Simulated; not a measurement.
# Optical spectrum of RbZnCl3 (model structure), level by level

Aim: to see which settings the spectrum of RbZnCl3 (model structure) depends on, and what each costs. The structure is a model built here, which may or may not match a known phase. It was built so: All Cd replaced by Zn and Cs replaced by Rb in the Pm-3m structure of CsCdCl3.

Method: DFT, PBE, plane-wave PAW, default files, scalar-relativistic, independent-particle optical response without local fields.

### Step 1. Starting point

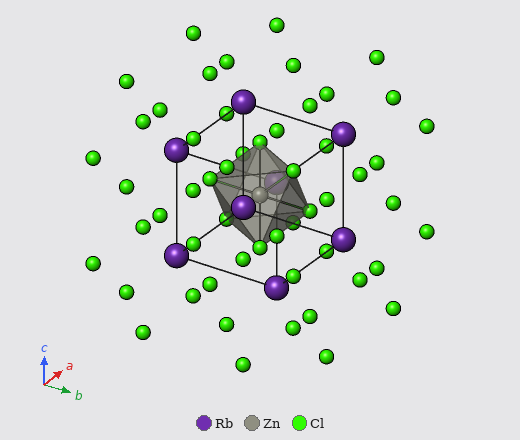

The cell as given, from a free direction (rubidium purple, zinc grey, chlorine green). Some periodic images of atoms are drawn too.

### Step 2. Relaxation

Spectra hang on bond lengths, so the cell is first brought to its minimum.

This step: DFT, PBE, plane-wave PAW, default files, scalar-relativistic, relaxation.

File input.yaml:

```yaml
crystal:
  lattice:
    - [4.88979827, 0.0, 0.0]
    - [0.0, 4.88979827, 0.0]
    - [0.0, 0.0, 4.88979827]
  atoms:
    - { symbol: Rb, position: [0.0, 0.0, 0.0] }
    - { symbol: Zn, position: [0.5, 0.5, 0.5] }
    - { symbol: Cl, position: [0.5, 0.5, 0.0] }
    - { symbol: Cl, position: [0.5, 0.0, 0.5] }
    - { symbol: Cl, position: [0.0, 0.5, 0.5] }
kpoints:
  mp_grid: { grid: [5, 5, 5] }
scf:
  occupations: { method: fermi_dirac, width: 0.05 }
hamiltonian:
  xc: pbe
  pseudopotentials: { kind: paw }
output:
  forces: true
  stress: true
relax:
  f_tol: 0.02
  max_steps: 50
  cell: {}
```

Command:

```
dft run input.yaml --threads 4 --pin off --max-ram 8192MiB --backend cpu --events-out ev --progress --plain --runs-dir out
```

Numbers of over 12 decimals in the logs are rounded to 6 here.

What it wrote:

```text
Engine: dft, x86_64-unknown-linux-gnu
Pseudopotentials: kind: paw
Pseudopotential: Rb, paw, valence charge 9, recommended cutoff 420 eV (normal), Rb.paw
Pseudopotential: Zn, paw, valence charge 12, recommended cutoff 420 eV (normal), Zn.paw
Pseudopotential: Cl, paw, valence charge 7, recommended cutoff 420 eV (normal), Cl.paw
Functional definition: PBE
  parameter kappa = 0.804
[...]
F+E_penalty+E_count = -9831.99258103 eV   max|allowed force component| = 4.878e-30 eV/Å   (the final SCF, on the basis selected at the relaxed cell)
  cell:  # Å, volume = 125.5748 Å³
    - [5.007653, 0, 0]
    - [0, 5.007653, 0]
    - [0, 0, 5.007653]
  atoms:
    - { symbol: Rb, position: [0, 0, 0] }
    - { symbol: Zn, position: [0.5, 0.5, 0.5] }
    - { symbol: Cl, position: [0.5, 0.5, 0] }
    - { symbol: Cl, position: [0.5, 0, 0.5] }
    - { symbol: Cl, position: [0, 0.5, 0.5] }
[key lines of the parts left out:]
SCF converged after 7 iterations
Free energy (F): -9831.992581 eV
Fermi energy:    3.661943 eV
P = ⅓ Tr σ = 0.0054 GPa (0.054 kbar)
```

It took 2.4 s on 4 threads of Intel Xeon Platinum 8488C (Sapphire Rapids), shared host; peak memory 0.5 GiB.

The steps of the relaxation:

| step | energy less that of the first step (eV) | largest force component (eV/Å) | pressure (GPa) | volume (Å³) |
| --- | --- | --- | --- | --- |
| 1 | 0.0000 | 0.0000 | 2.98 | 116.92 |
| 2 | -0.0639 | 0.0000 | 1.02 | 122.22 |
| 3 | -0.0738 | 0.0000 | 0.12 | 125.18 |
| 4 | -0.0739 | 0.0000 | 0.01 | 125.57 |
| 5* | -0.0753 | 0.0000 | 0.01 | 125.57 |

Relaxation steps marked * repeat the geometry before them on a plane-wave basis chosen anew for their cell, so energy and pressure can jump there.

The run keeps the 48 symmetry operations that it works with, so distortions that break them were not tested.

| conventional cell, symmetrised | before | after | change |
| --- | --- | --- | --- |
| a (Å) | 4.890 | 5.008 | +2.4 % |
| b (Å) | 4.890 | 5.008 | +2.4 % |
| c (Å) | 4.890 | 5.008 | +2.4 % |
| volume (Å³/atom) | 23.38 | 25.11 | +7.4 % |

The relaxed structure:

```xyz
5
Lattice="5.0077 0.0000 0.0000 0.0000 5.0077 0.0000 0.0000 0.0000 5.0077" Properties=species:S:1:pos:R:3 pbc="T T T"
Rb    0.0000    0.0000    0.0000
Zn    2.5038    2.5038    2.5038
Cl    2.5038    2.5038    0.0000
Cl    2.5038    0.0000    2.5038
Cl    0.0000    2.5038    2.5038
```

The relaxation ends with a pressure of 0.01 GPa.

### Step 3. Spectrum

With the density converged, the vertical transitions are summed over the zone.

This step: DFT, PBE, plane-wave PAW, default files, scalar-relativistic, independent-particle optical response without local fields.

File input.yaml:

```yaml
crystal:
  lattice:
    - [5.0076526039, 0.0, 0.0]
    - [0.0, 5.0076526039, 0.0]
    - [0.0, 0.0, 5.0076526039]
  atoms:
    - { symbol: Rb, position: [0.0, 0.0, 0.0] }
    - { symbol: Zn, position: [0.5, 0.5, 0.5] }
    - { symbol: Cl, position: [0.5, 0.5, 0.0] }
    - { symbol: Cl, position: [0.5, 0.0, 0.5] }
    - { symbol: Cl, position: [0.0, 0.5, 0.5] }
kpoints:
  mp_grid: { grid: [5, 5, 5] }
scf:
  occupations: { method: fixed }
hamiltonian:
  xc: pbe
  pseudopotentials: { kind: paw }
output:
  optics:
    e_range: [0, 22]
    de: 0.05
    sigma: 0.15
    nscf_kmesh: { grid: [6, 6, 6] }
    bands: { spectra_wanted_up_to: 22 }
```

What it wrote:

```text
[...]
Crystal: 5 atoms, lattice volume = 125.575 Å³
Basis set: ecut = 420 eV, 2517 PW (Γ)
Bands: 26, of which v1, the nominal top of the filled ones, is band 21 counted from 1 (20 counted from 0)
[...]
k-points: 10 of 125
[...]
SCF 1 converged in 9 iterations: F = -9831.992665 eV  dr2 = 2.36e-12
[...]
SCF converged after 9 iterations
Free energy (F): -9831.992665 eV
[...]
Fermi energy:    2.827962 eV
[...]
(head of the table of spectra)
# eps_inf(xx yy zz) = 3.886431 3.886431 3.886431
# eps_inf_bands = all
# eps_inf_summed_bands(xx yy zz) = 3.860242 3.860242 3.860242
# eps_inf_completed(xx yy zz) = 3.886431 3.886431 3.886431
# k_sum = mesh_cells
# eps2_relative_error = 0.0004
# eps_inf_relative_error = 0.0038
# f_sum_n_eff(xx yy zz) = 28.846049 28.846049 28.846049 of n_electrons = 42.000000
# f_sum_n_eff_momentum_only(xx yy zz) = 35.654236 35.654236 35.654236
# n_bands = 86
# n_bands_set_by = photon_energy
# valid_up_to_ev = 32.001320
# evaluated_top_ev = 60.150000
# all_electron_strengths = true
# band_completion = completed
# lanczos_steps = 7
# wanted_up_to_ev = 22.000000
# change_inside_cells = 0.0003 (estimated)
```

The job ended after 15 s (4 threads; peak memory 1.1 GiB; 56 s of CPU time).

Read-outs, printed or worked out from the files:

* electronic dielectric constant ε∞, mean over x, y and z (by symmetry where fewer were run): 3.886
* absorption onset, first axis (α over 10⁴ cm⁻¹, or the direct gap if that lies higher): 1.844 eV
* main peak of Im epsilon, first axis: 9.335 eV
* photocurrent from vertical transitions in a film 500 nm thick on a perfect mirror (two passes), AM1.5G, no front reflection, all carriers collected: 17.81 mA/cm²
* least direct gap on the mesh: 1.809 eV
* bands summed: 86
* spectra valid up to: 32.00 eV
* program's estimate of the k-sum error in Im epsilon: 0.04 %
* electrons in the f-sum: 28.85

The Im ε, any direction has structure finer than the step of the table below, so its rows give means over 2 eV, whole bins alone (the curve runs from 0 to 22 eV). Peaks (eV: height): 5.5: 2.83, 9.3: 5.04, 11.9: 3.69, 17.4: 2.15.

The Im ε, any direction by photon energy; means over each step:

| photon energy (eV) | Im ε, any direction |
| --- | --- |
| 2 | 0.372 |
| 4 | 1.07 |
| 6 | 2.49 |
| 8 | 3.39 |
| 10 | 3.56 |
| 12 | 2.74 |
| 14 | 1.47 |
| 16 | 1.67 |
| 18 | 1.71 |
| 20 | 0.796 |

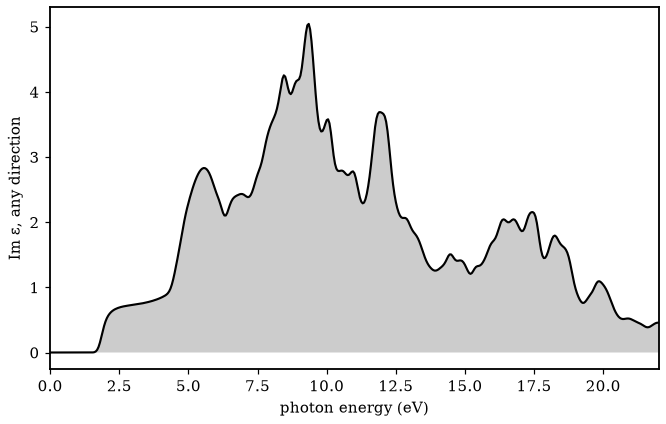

Im ε, any direction against photon energy.

### Step 4. Sum at the mesh points, 6×6×6

How good is the plain sum over mesh points?

input.yaml, as its differences from that of step 3:

```diff
@@ -24,2 +24,3 @@
     nscf_kmesh: { grid: [6, 6, 6] }
+    kdotp_interpolation: "off"
     bands: { spectra_wanted_up_to: 22 }
```

What it wrote:

```text
[...]
Crystal: 5 atoms, lattice volume = 125.575 Å³
Basis set: ecut = 420 eV, 2517 PW (Γ)
Bands: 26, of which v1, the nominal top of the filled ones, is band 21 counted from 1 (20 counted from 0)
[...]
k-points: 10 of 125
[...]
SCF 1 converged in 9 iterations: F = -9831.992665 eV  dr2 = 2.36e-12
[...]
SCF converged after 9 iterations
Free energy (F): -9831.992665 eV
[...]
Fermi energy:    2.827962 eV
[...]
(head of the table of spectra)
# eps_inf(xx yy zz) = 3.896781 3.896781 3.896781
# eps_inf_bands = all
# eps_inf_summed_bands(xx yy zz) = 3.870592 3.870592 3.870592
# eps_inf_completed(xx yy zz) = 3.896781 3.896781 3.896781
# k_sum = mesh_points (output.optics.kdotp_interpolation: off)
# eps_inf_relative_error = 0.0080
# f_sum_n_eff(xx yy zz) = 28.845553 28.845553 28.845553 of n_electrons = 42.000000
# f_sum_n_eff_momentum_only(xx yy zz) = 35.654571 35.654571 35.654571
# n_bands = 86
# n_bands_set_by = photon_energy
# valid_up_to_ev = 32.011289
# evaluated_top_ev = 60.150000
# all_electron_strengths = true
# band_completion = completed
# lanczos_steps = 7
# wanted_up_to_ev = 22.000000
```

It took 5.3 s on 4 threads; peak memory 0.57 GiB; 18 s of CPU time.

Numbers from this step:

- electronic dielectric constant ε∞, mean over x, y and z (by symmetry where fewer were run): 3.897
- spectra valid up to: 32.01 eV

The sum runs over mesh points 0.21 Å⁻¹ apart with no interpolation, so peaks are partly noise of the mesh and static values carry its error.

The Im ε has structure finer than the step of the table below, so its rows give means over 1 eV, whole bins alone (the curve runs from 0 to 22 eV). Peaks (eV: height): base run 5.5: 2.83, 9.3: 5.04, 11.9: 3.69, 17.4: 2.15; sum at the mesh points, 6×6×6 5.6: 3.35, 7.1: 4.03, 7.8: 3.81, 8.6: 4.73, 9.2: 5.13, 10.1: 4.25, 12.0: 3.76.

The runs together. Table of Im ε by photon energy; means over each step:

| photon energy (eV) | base run | sum at the mesh points, 6×6×6 |
| --- | --- | --- |
| 1 | 1.3e-5 | 4.0e-4 |
| 2 | 0.386 | 0.317 |
| 3 | 0.732 | 0.889 |
| 4 | 0.875 | 0.879 |
| 5 | 2.20 | 2.08 |
| 6 | 2.47 | 2.46 |
| 7 | 2.44 | 2.52 |
| 8 | 3.50 | 3.37 |
| 9 | 4.39 | 4.45 |
| 10 | 3.40 | 3.44 |
| 11 | 2.60 | 2.64 |
| 12 | 3.22 | 3.17 |
| 13 | 1.93 | 1.94 |
| 14 | 1.36 | 1.37 |
| 15 | 1.35 | 1.34 |
| 16 | 1.70 | 1.73 |
| 17 | 2.01 | 1.98 |
| 18 | 1.70 | 1.75 |
| 19 | 1.11 | 1.09 |
| 20 | 0.917 | 0.900 |
| 21 | 0.493 | 0.460 |

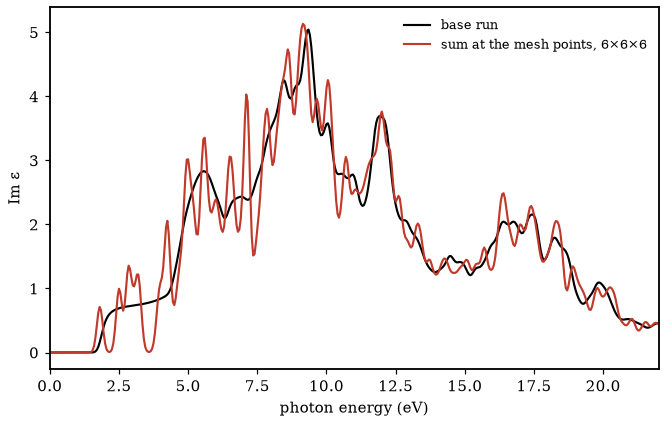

Im ε, plotted against photon energy.

ε∞ goes from 3.89 to 3.90 and the least direct gap stays at 1.81 eV, in 36 % of the base run's time.

### Step 5. Norm-conserving files

The geometry of step 3 again, with the potentials and the cutoff changed.

Another family of potentials for the same physics.

This step: DFT, PBE, plane waves, norm-conserving files, scalar-relativistic, independent-particle optical response without local fields.

input.yaml, as its differences from that of step 4:

```diff
@@ -17,3 +17,3 @@
   xc: pbe
-  pseudopotentials: { kind: paw }
+  pseudopotentials: { kind: nc }
 output:
@@ -24,3 +24,2 @@
     nscf_kmesh: { grid: [6, 6, 6] }
-    kdotp_interpolation: "off"
     bands: { spectra_wanted_up_to: 22 }
```

The cutoff isn't typed and follows the default for these files.

What it wrote:

```text
[...]
Crystal: 5 atoms, lattice volume = 125.575 Å³
Basis set: ecut = 1142.878222 eV, 11067 PW (Γ)
Bands: 30, of which v1, the nominal top of the filled ones, is band 25 counted from 1 (24 counted from 0)
[...]
k-points: 10 of 125
[...]
SCF 1 converged in 8 iterations: F = -7767.971471 eV  dr2 = 9.63e-9
[...]
SCF converged after 8 iterations
Free energy (F): -7767.971471 eV
[...]
Fermi energy:    3.339926 eV
[...]
(head of the table of spectra)
# eps_inf(xx yy zz) = 3.897319 3.897319 3.897319
# eps_inf_bands = all
# eps_inf_summed_bands(xx yy zz) = 3.868474 3.868474 3.868474
# eps_inf_completed(xx yy zz) = 3.897319 3.897319 3.897319
# k_sum = mesh_cells
# eps2_relative_error = 0.0005
# eps_inf_relative_error = 0.0038
# f_sum_n_eff(xx yy zz) = 29.638138 29.638138 29.638138 of n_electrons = 50.000000
# f_sum_n_eff_momentum_only(xx yy zz) = 38.158810 38.158810 38.158810
# n_bands = 89
# n_bands_set_by = photon_energy
# valid_up_to_ev = 31.985818
# evaluated_top_ev = 159.400000
# band_completion = completed
# lanczos_steps = 12
# wanted_up_to_ev = 22.000000
# change_inside_cells = 0.0003 (estimated)
```

Elapsed: 38 s, on 4 threads; peak memory 2.2 GiB.

Read-outs, printed or worked out from the files:

* absorption onset, first axis (α over 10⁴ cm⁻¹, or the direct gap if that lies higher): 1.846 eV
* main peak of Im epsilon, first axis: 9.338 eV
* photocurrent from vertical transitions in a film 500 nm thick on a perfect mirror (two passes), AM1.5G, no front reflection, all carriers collected: 17.75 mA/cm²
* least direct gap on the mesh: 1.810 eV
* bands summed: 89
* spectra valid up to: 31.99 eV
* program's estimate of the k-sum error in Im epsilon: 0.05 %
* electrons in the f-sum: 29.64

The Im ε has structure finer than the step of the table below, so its rows give means over 1 eV, whole bins alone (the curve runs from 0 to 22 eV). Peaks (eV: height): base run 5.5: 2.83, 9.3: 5.04, 11.9: 3.69, 17.4: 2.15; norm-conserving files 5.6: 2.81, 9.3: 5.05, 11.9: 3.71, 17.4: 2.20.

The runs together. Im ε against photon energy; means over each step:

| photon energy (eV) | base run | norm-conserving files |
| --- | --- | --- |
| 1 | 1.3e-5 | 1.2e-5 |
| 2 | 0.386 | 0.383 |
| 3 | 0.732 | 0.726 |
| 4 | 0.875 | 0.863 |
| 5 | 2.20 | 2.16 |
| 6 | 2.47 | 2.48 |
| 7 | 2.44 | 2.43 |
| 8 | 3.50 | 3.52 |
| 9 | 4.39 | 4.40 |
| 10 | 3.40 | 3.42 |
| 11 | 2.60 | 2.63 |
| 12 | 3.22 | 3.24 |
| 13 | 1.93 | 1.95 |
| 14 | 1.36 | 1.38 |
| 15 | 1.35 | 1.37 |
| 16 | 1.70 | 1.72 |
| 17 | 2.01 | 2.04 |
| 18 | 1.70 | 1.74 |
| 19 | 1.11 | 1.14 |
| 20 | 0.917 | 0.939 |
| 21 | 0.493 | 0.505 |

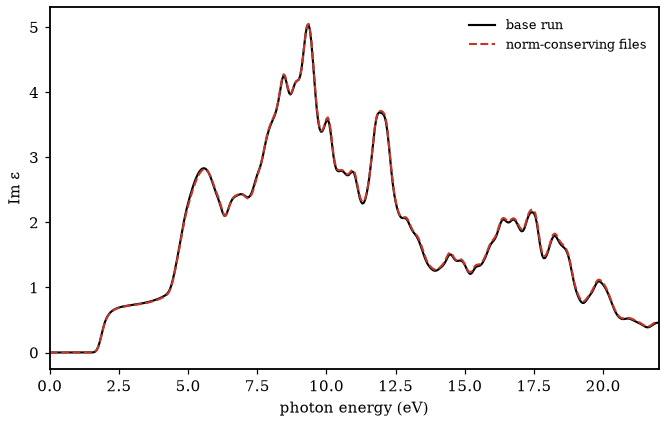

Im ε against photon energy.

ε∞ goes from 3.89 to 3.90, the least direct gap stays at 1.81 eV, the onset hardly moves (1.844 to 1.846 eV) and the main peak stays at 9.34 eV, at 2.6 times the base run's time.

### Step 6. All-electron LAPW

The same functional with all electrons and no frozen core.

This step: DFT, PBE, all-electron LAPW, scalar-relativistic, independent-particle optical response without local fields.

input.yaml, as its differences from that of step 5:

```diff
@@ -17,3 +17,3 @@
   xc: pbe
-  pseudopotentials: { kind: nc }
+  pseudopotentials: { kind: all_electron, lapw: {} }
 output:
```

What it wrote:

```text
[...]
Crystal: 5 atoms, lattice volume = 125.575 Å³
Basis set: ecut = 288.199757 eV, 1365 PW (Γ), exchange–correlation at level 2
Bands: 56, of which v1, the nominal top of the filled ones, is band 46 counted from 1 (45 counted from 0)
[...]
k-points: 10 of 125
[...]
SCF 1 converged in 13 iterations: F = -167676.855898 eV  dr2 = 2.57e-12
[...]
SCF converged after 13 iterations
Free energy (F): -167676.855898 eV
[...]
Fermi energy:    3.945620 eV
[...]
(head of the table of spectra)
# eps_inf(xx yy zz) = 3.877846 3.877846 3.877846
# eps_inf_bands = summed_not_served
# eps_inf_summed_bands(xx yy zz) = 3.877846 3.877846 3.877846
# eps_inf_relative_error = 0.0079
# f_sum_n_eff(xx yy zz) = 35.083502 35.083502 35.083502 of n_electrons = 92.000000
# n_bands = 137
# n_bands_set_by = photon_energy
# valid_up_to_ev = 40.843590
# evaluated_top_ev = 334.650000
```

The job ended after 30 s (4 threads; peak memory 1 GiB).

This step gave:

- electronic dielectric constant ε∞, mean over x, y and z (by symmetry where fewer were run): 3.878
- bands summed: 137
- spectra valid up to: 40.84 eV
- electrons in the f-sum: 35.08

The sum runs over mesh points 0.21 Å⁻¹ apart with no interpolation, so peaks are partly noise of the mesh and static values carry its error.

The Im ε has structure finer than the step of the table below, so its rows give means over 1 eV, whole bins alone (the curve runs from 0 to 22 eV). Peaks (eV: height): base run 5.5: 2.83, 9.3: 5.04, 11.9: 3.69, 17.4: 2.15; all-electron LAPW 5.6: 3.36, 7.1: 4.00, 7.8: 3.80, 8.6: 4.74, 9.2: 5.13, 10.1: 4.26, 12.0: 3.76.

The runs together. The Im ε by photon energy; means over each step:

| photon energy (eV) | base run | all-electron LAPW |
| --- | --- | --- |
| 1 | 1.3e-5 | 3.8e-4 |
| 2 | 0.386 | 0.315 |
| 3 | 0.732 | 0.890 |
| 4 | 0.875 | 0.877 |
| 5 | 2.20 | 2.07 |
| 6 | 2.47 | 2.47 |
| 7 | 2.44 | 2.52 |
| 8 | 3.50 | 3.37 |
| 9 | 4.39 | 4.45 |
| 10 | 3.40 | 3.44 |
| 11 | 2.60 | 2.64 |
| 12 | 3.22 | 3.17 |
| 13 | 1.93 | 1.94 |
| 14 | 1.36 | 1.37 |
| 15 | 1.35 | 1.34 |
| 16 | 1.70 | 1.73 |
| 17 | 2.01 | 1.97 |
| 18 | 1.70 | 1.75 |
| 19 | 1.11 | 1.09 |
| 20 | 0.917 | 0.900 |
| 21 | 0.493 | 0.460 |

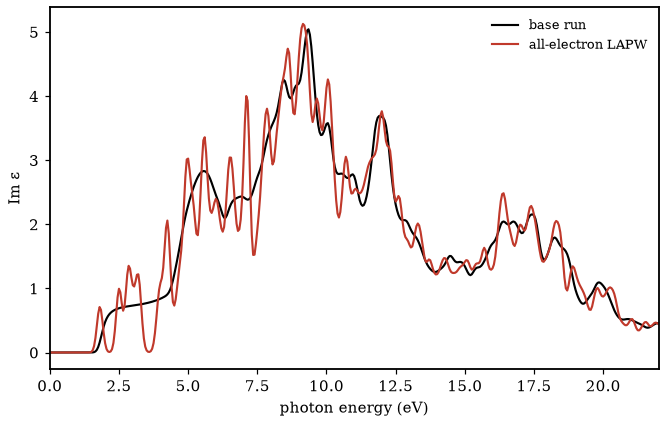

Im ε, plotted against photon energy.

ε∞ goes from 3.89 to 3.88 and the least direct gap stays at 1.81 eV, at 2.0 times the base run's time. This run lacks the estimate for the higher bands; the summed bands alone gave 3.86 in the other. Part of this change is the error of a sum at mesh points without interpolation, not the method.

### Step 7. The ladder

Times are for 4 threads of Intel Xeon Platinum 8488C (Sapphire Rapids), shared host. The runs compared:

| no. | run | electronic dielectric constant ε∞, mean over x, y and z (by symmetry where fewer were run) | least direct gap on the mesh (eV) | time | memory (GiB) |
| --- | --- | --- | --- | --- | --- |
| 1 | spectrum | 3.886 | 1.809 | 15 s | 1.1 |
| 2 | sum at the mesh points, 6×6×6 (k not converged) | 3.897 | 1.809 | 5.3 s | 0.57 |
| 3 | norm-conserving files | 3.897 | 1.810 | 38 s | 2.2 |
| 4 | all-electron LAPW (k not converged) | 3.878 | 1.810 | 30 s | 1.0 |

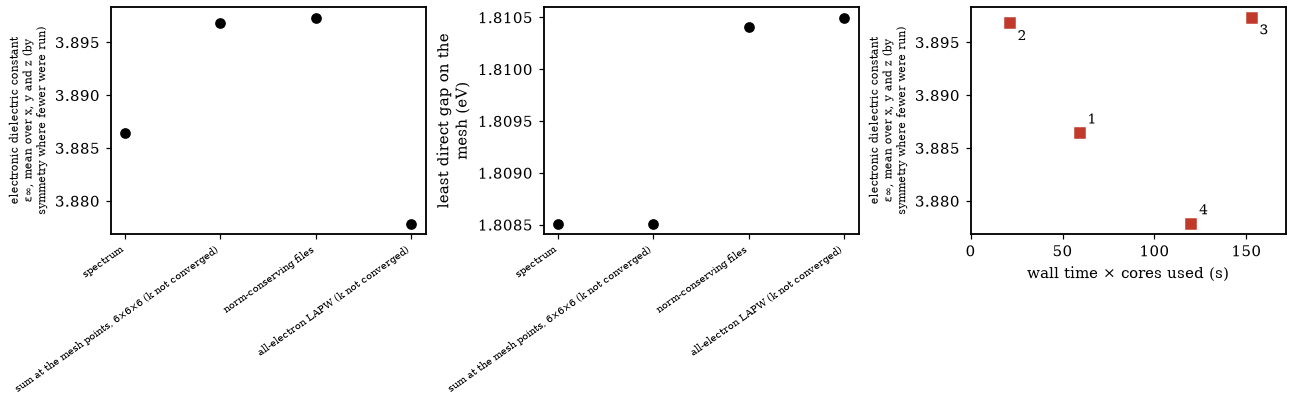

The series as plots; the last panel sets the first result against cost, with the runs numbered as in the table.

### Step 8. Outcome

| Property | Result |
| --- | --- |
| electronic dielectric constant ε∞, mean over x, y and z (by symmetry where fewer were run) (independent particles) | 3.89 |
| absorption onset, first axis (α over 10⁴ cm⁻¹, or the direct gap if that lies higher) | 1.84 eV |
| main peak of Im epsilon, first axis | 9.34 eV |
| photocurrent from vertical transitions in a film 500 nm thick on a perfect mirror (two passes), AM1.5G, no front reflection, all carriers collected | 17.8 mA/cm² |

What this shows: ε∞ changes by under 1 % in “all-electron LAPW, against the summed bands alone”, “norm-conserving files” and “sum at the mesh points, 6×6×6”. The absorption coefficient passes 10⁴ cm⁻¹ at 1.84 eV, inside the visible range. Excitons and phonon-assisted transitions are missing, and so are local fields; PBE gaps are as a rule too small, which pulls the onset down and ε∞ up. In the base run ε includes the program's bounded estimate of what the bands above those summed add.

[Logs are printed without paths, hosts, clocks, repeated set-up lines and the standing remarks that a program may print on its own settings, such as how far it seeks lower states.]

[Hosts, paths, dates, database ids (printed as entryN), source tags and the programs' standing remarks are cut or masked in the printed files.]
